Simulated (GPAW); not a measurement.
# How NMR lines of CuH₂O₂ move with temperature

CuH₂O₂ in the orthorhombic space group Cmc2₁. Each Cu ion has spin 1/2; the little of its spin density that sits at the other nuclei shifts their NMR lines. That density was computed in GPAW with revPBE (U = 6 eV on Cu), relaxed atoms and all moments parallel, and scaled down to the polarisation that a field gives above the ordering temperature, as S(S + 1)/(T − θ), with θ set to zero, which leaves the size of the shifts rough.

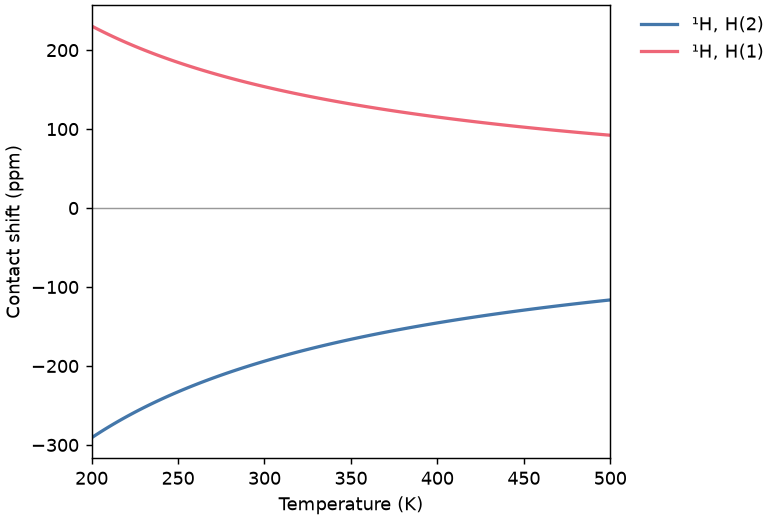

Of the nuclei drawn, H(2) shifts most, from −264 ppm at 220 K to −121 ppm at 480 K. Nearest Cu atoms: two at 2.45 Å from H(2); three at 2.64 Å from H(1). That doubling the temperature halves each shift follows from θ = 0 (Curie's law). O is not drawn. Where the shift is negative, as on H(2), the spin density at the nucleus points against the moments. Ordinary chemical shifts hardly change with temperature, so such a plot tells the two apart. Orbital shifts and those from an anisotropic g aren't included.

The run (GPAW, SCF, revPBE+U, spin-polarised, CuH2O2, 10 atoms, k-mesh 7×7×4, cutoff 500 eV) took 1.8 min on 4 MPI ranks of Arm Neoverse V1, shared host.
